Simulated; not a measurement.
# C₂H₃B: one molecule under many settings

How do the results and run time of C₂H₃B respond when the settings are drawn wide?

The runs use an electronic-structure code, Gaussian basis; the settings change from run to run.

## Step 1: The molecule

An earlier PBE0-D4 in a triple-zeta def2 set relaxation fixed the geometry.

SMILES `B1C=C1`, 6 atoms, charge 0, spin multiplicity 1.

Atoms are counted from 1 here; the program's logs count them from 0.

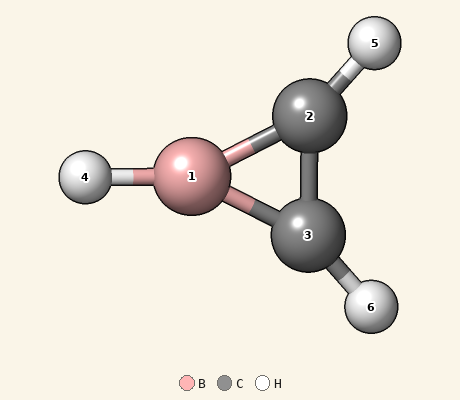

The geometry (boron pink, carbon grey, hydrogen white); atoms are numbered from 1 in the order of the file.

## Step 2: B3LYP5/ANO-RCC-VTZP

This run has atoms shaken by 0.08 Å.

The input, in.yaml:

```yaml
crystal:
  periodic: [false, false, false]
  atoms:
    - {symbol: B, position_ang: [-0.948733, -0.085423, -0.237906]}
    - {symbol: C, position_ang: [0.442840, -0.022194, -0.546999]}
    - {symbol: C, position_ang: [0.119615, 0.023432, 0.860540]}
    - {symbol: H, position_ang: [-1.994450, 0.106059, -0.476281]}
    - {symbol: H, position_ang: [1.519412, -0.388111, -1.149245]}
    - {symbol: H, position_ang: [0.803412, -0.150101, 1.687286]}
basis:
  gaussian: {orbitals: ANO-RCC-VTZP}
hamiltonian: {xc: {name: B3LYP5}}
output: {forces: true}
```

Command:

```bash
$ dft run in.yaml --threads 2 --pin off --events-out ev --progress --plain --max-ram 4352MiB
```

The log of the run:

```text
Functional definition: B3LYP5
  name "B3LYP5"
  cite "Stephens, Devlin, Chabalowski & Frisch, J. Phys. Chem. 98, 11623 (1994) doi:10.1021/j100096a001"
  cite "Becke, Phys. Rev. A 38, 3098 (1988) doi:10.1103/PhysRevA.38.3098"
  cite "Lee, Yang & Parr, Phys. Rev. B 37, 785 (1988) doi:10.1103/PhysRevB.37.785"
  cite "Vosko, Wilk & Nusair, Can. J. Phys. 58, 1200 (1980) doi:10.1139/p80-159"
  parameter a0 = 0.2
  parameter ax = 0.72
  parameter ac = 0.81
  exchange = (1 - a0 - ax)*slater_x + ax*b88_x + a0*exact_x
  correlation = (1 - ac)*vwn5_c + ac*lyp_c
859 factors; their error is unknown
mean field evaluation 1: about -2791.2437 eV, gradient 4.5e1 eV
mean field evaluation 2: about -2788.3801 eV, gradient 5.4e1 eV
mean field evaluation 4: about -2796.3778 eV, gradient 2.6e0 eV
mean field evaluation 8: about -2796.3789 eV, gradient 2.2e-1 eV
mean field evaluation 16: about -2796.3790 eV, gradient 1.1e-5 eV
mean field -2796.37900532 eV, -102.7650329917 hartree, gradient 1.1e-5 eV, S^2 0.000000; 0 other end points of the search recorded, 0 dependent functions left out
the calculation of the forces begins
reference -2796.37924911 eV, -102.7650419507 hartree; 10, 10 occupied and 122, 122 virtual orbitals, 859 factors
Total energy: -2796.37924911 eV, -102.7650419507 hartree
Relativity: scalar
Atom 0 at    -0.948733    -0.085423    -0.237906 Å, force     2.135593     1.053085     2.006636 eV/Å
Atom 1 at     0.442840    -0.022194    -0.546999 Å, force     4.092058    -2.100728     1.232677 eV/Å
Atom 2 at     0.119615     0.023432     0.860540 Å, force     0.491871    -0.848619    -4.348167 eV/Å
Atom 3 at    -1.994450     0.106059    -0.476281 Å, force    -2.796477    -0.071380    -0.664272 eV/Å
Atom 4 at     1.519412    -0.388111    -1.149245 Å, force    -3.421907     1.609898     1.710044 eV/Å
Atom 5 at     0.803412    -0.150101     1.687286 Å, force    -0.501137     0.357743     0.063081 eV/Å
Dipole moment:     0.224460    -0.110731     0.044860 e Å
```

Run time: 2.6 s. Hardware: 2 threads of Arm Neoverse V2, shared host; peak memory 0.26 GiB.

Largest force 4.762 eV/Å, dipole 1.22 D.

## Step 3: CAM-B3LYP/def2-SVP

Set apart from the defaults: unrestricted orbitals, high accuracy, the search for lower states set to off.

The input, in.yaml:

```yaml
crystal:
  periodic: [false, false, false]
  atoms:
    - {symbol: B, position_ang: [-0.871411, 0.038415, -0.235146]}
    - {symbol: C, position_ang: [0.552788, -0.100720, -0.557709]}
    - {symbol: C, position_ang: [0.224421, 0.036744, 0.740000]}
    - {symbol: H, position_ang: [-2.013922, 0.102257, -0.530993]}
    - {symbol: H, position_ang: [1.438253, -0.222388, -1.166476]}
    - {symbol: H, position_ang: [0.711972, 0.081692, 1.704224]}
basis:
  gaussian: {orbitals: def2-SVP}
magnetization: {spin_polarized: true, initial_magnetization: 0}
hamiltonian: {xc: {name: CAM-B3LYP}}
accuracy: high
scf: {lower_state_search: off}
output: {forces: true}
```

The command is unchanged.

The log of the run:

```text
Functional definition: CAM-B3LYP
  name "CAM-B3LYP"
  cite "Yanai, Tew & Handy, Chem. Phys. Lett. 393, 51 (2004) doi:10.1016/j.cplett.2004.06.011"
  cite "Iikura, Tsuneda, Yanai & Hirao, J. Chem. Phys. 115, 3540 (2001) doi:10.1063/1.1383587"
  cite "Becke, Phys. Rev. A 38, 3098 (1988) doi:10.1103/PhysRevA.38.3098"
  cite "Lee, Yang & Parr, Phys. Rev. B 37, 785 (1988) doi:10.1103/PhysRevB.37.785"
  cite "Vosko, Wilk & Nusair, Can. J. Phys. 58, 1200 (1980) doi:10.1139/p80-159"
  parameter alpha = 0.19
  parameter beta = 0.46
  parameter omega = 0.33/bohr
  parameter ac = 0.81
  # Exact exchange under (alpha + beta erf(omega r))/r, Becke's under what is left of 1/r.
  exchange = (1 - alpha - beta)*b88_x + beta*b88_x_sr(omega) + alpha*exact_x + beta*exact_x_lr(omega)
  correlation = (1 - ac)*vwn5_c + ac*lyp_c
these checks for a lower state are left out or cut short: stability, starts, cluster_reference, orbital_swaps, neighbouring_geometries, increment
1295 factors; integrals over basis functions are off by at most 3.1e-9 eV
290 factors; integrals over basis functions are off by at most 2.5e-9 eV
mean field evaluation 1: about -2790.2650 eV, gradient 2.3e1 eV
mean field evaluation 2: about -2791.2999 eV, gradient 1.9e1 eV
mean field evaluation 4: about -2793.1872 eV, gradient 6.6e-1 eV
mean field evaluation 8: about -2793.3094 eV, gradient 6.4e-3 eV
mean field evaluation 16: about -2793.3094 eV, gradient 4.2e-7 eV
mean field -2793.30939643 eV, -102.6522269456 hartree, gradient 2.3e-8 eV, S^2 0.000000; 0 other end points of the search recorded, 0 dependent functions left out
the calculation of the forces begins
reference -2793.30941379 eV, -102.6522275836 hartree; 10, 10 occupied and 47, 47 virtual orbitals, 1295 factors
Total energy: -2793.30941379 eV, -102.6522275836 hartree
Atom 0 at    -0.871411     0.038415    -0.235146 Å, force    -0.048454     0.002721    -0.012391 eV/Å
Atom 1 at     0.552788    -0.100720    -0.557709 Å, force    -0.065630     0.003290    -0.021373 eV/Å
Atom 2 at     0.224421     0.036744     0.740000 Å, force    -0.066920     0.004085    -0.013319 eV/Å
Atom 3 at    -2.013922     0.102257    -0.530993 Å, force    -0.246317     0.013763    -0.063790 eV/Å
Atom 4 at     1.438253    -0.222388    -1.166476 Å, force     0.276392    -0.038134    -0.191826 eV/Å
Atom 5 at     0.711972     0.081692     1.704224 Å, force     0.150929     0.014276     0.302699 eV/Å
Dipole moment:     0.245873    -0.013740     0.063649 e Å
Checks for a lower state left out: stability, starts, cluster_reference, orbital_swaps, neighbouring_geometries, increment
```

Run time: 1.9 s. Hardware: 2 threads of Arm Neoverse V2, shared host.

Largest force 0.339 eV/Å, dipole 1.22 D, ⟨S²⟩ 0.000.

## Step 4: r2SCAN50/def2-TZVPP

Options: relativity set to none.

Edit in.yaml of step 3 so:

```diff
@@ -10,7 +10,3 @@
 basis:
-  gaussian: {orbitals: def2-SVP}
-magnetization: {spin_polarized: true, initial_magnetization: 0}
-hamiltonian: {xc: {name: CAM-B3LYP}}
-accuracy: high
-scf: {lower_state_search: off}
-output: {forces: true}
+  gaussian: {orbitals: def2-TZVPP}
+hamiltonian: {xc: {name: r2SCAN50}, pseudopotentials: {relativity: none}}
```

Launched as before.

The log of the run:

```text
Functional definition: r2SCAN50
  name "r2SCAN50"
  cite "Bursch, Neugebauer, Ehlert & Grimme, J. Chem. Phys. 156, 134105 (2022) doi:10.1063/5.0086040"
  cite "Furness, Kaplan, Ning, Perdew & Sun, J. Phys. Chem. Lett. 11, 8208 (2020) doi:10.1021/acs.jpclett.0c02405"
  cite "Furness, Kaplan, Ning, Perdew & Sun, J. Phys. Chem. Lett. 11, 9248 (2020) doi:10.1021/acs.jpclett.0c03077"
  parent r2scan
  parameter a = 0.5
  parameter k0 = 0.174
  parameter k1 = 0.065
  parameter a1 = 4.9479
  exchange = (1 - a)*r2scan_x(k0 = k0, k1 = k1, a1 = a1) + a*exact_x
  correlation = r2scan_c
828 factors; their error is unknown
mean field evaluation 1: about -2792.3193 eV, gradient 3.9e1 eV
mean field evaluation 2: about -2793.8011 eV, gradient 2.9e1 eV
mean field evaluation 4: about -2795.9115 eV, gradient 1.1e0 eV
mean field evaluation 8: about -2795.9332 eV, gradient 5.9e-3 eV
mean field -2795.93319724 eV, -102.7486498470 hartree, gradient 1.6e-5 eV, S^2 0.000000; 0 other end points of the search recorded, 0 dependent functions left out
reference -2795.93320361 eV, -102.7486500811 hartree; 10, 10 occupied and 125, 125 virtual orbitals, 828 factors
Total energy: -2795.93320361 eV, -102.7486500811 hartree
```

Wall time 1.5 s (2 threads of Arm Neoverse V2, shared host).

## Step 5: PBEsol/def2-SVPD

This run has atoms shaken by 0.15 Å, D4 dispersion, the search for lower states set to full.

The input, in.yaml:

```yaml
crystal:
  periodic: [false, false, false]
  atoms:
    - {symbol: B, position_ang: [-0.845846, 0.198250, -0.488520]}
    - {symbol: C, position_ang: [0.521217, -0.230773, -0.211137]}
    - {symbol: C, position_ang: [0.568068, -0.167923, 1.026548]}
    - {symbol: H, position_ang: [-2.209112, 0.079181, -0.461929]}
    - {symbol: H, position_ang: [1.453938, -0.097906, -1.098535]}
    - {symbol: H, position_ang: [0.802306, 0.156021, 1.625359]}
basis:
  gaussian: {orbitals: def2-SVPD}
hamiltonian: {xc: {name: PBEsol}, dispersion: d4}
scf: {lower_state_search: full}
output: {forces: true}
```

The command is unchanged.

The log of the run:

```text
Functional definition: PBEsol
  name "PBEsol"
  cite "Perdew et al., Phys. Rev. Lett. 100, 136406 (2008) doi:10.1103/PhysRevLett.100.136406"
  cite "Perdew, Burke & Ernzerhof, Phys. Rev. Lett. 77, 3865 (1996) doi:10.1103/PhysRevLett.77.3865"
  parent pbesol
  exchange = pbesol_x
  correlation = pbesol_c
689 factors; their error is unknown
mean field evaluation 1: about -2754.8567 eV, gradient 6.8e1 eV
mean field evaluation 2: about -2679.9747 eV, gradient 1.5e2 eV
mean field evaluation 4: about -2764.8657 eV, gradient 3.2e1 eV
mean field evaluation 8: about -2768.6491 eV, gradient 5.4e-1 eV
mean field evaluation 16: about -2768.6188 eV, gradient 2.0e-3 eV
mean field evaluation 32: about -2698.1672 eV, gradient 8.1e1 eV
mean field -2768.61875985 eV, -101.7448627874 hartree, gradient 1.5e-5 eV, S^2 0.000000; 3 other end points of the search recorded, 0 dependent functions left out
the calculation of the forces begins
reference -2768.61880628 eV, -101.7448644937 hartree; 10, 10 occupied and 74, 74 virtual orbitals, 689 factors
Total energy: -2768.64351673 eV, -101.7457725859 hartree
Atom 0 at    -0.845846     0.198250    -0.488520 Å, force    -3.408453    -1.901120     2.410578 eV/Å
Atom 1 at     0.521217    -0.230773    -0.211137 Å, force     4.552919     0.419233    -9.835984 eV/Å
Atom 2 at     0.568068    -0.167923     1.026548 Å, force   -16.868129   -16.549538   -31.594419 eV/Å
Atom 3 at    -2.209112     0.079181    -0.461929 Å, force     2.748987     0.872560     0.109568 eV/Å
Atom 4 at     1.453938    -0.097906    -1.098535 Å, force    -1.443462    -0.843616     1.958040 eV/Å
Atom 5 at     0.802306     0.156021     1.625359 Å, force    14.418138    18.002481    36.952217 eV/Å
Dipole moment:    -0.070098     0.142815     0.011916 e Å
```

Wall time 1 s (2 threads of Arm Neoverse V2, shared host).

Largest force 43.560 eV/Å, dipole 0.77 D.

(Continued in part 2 of 2.)
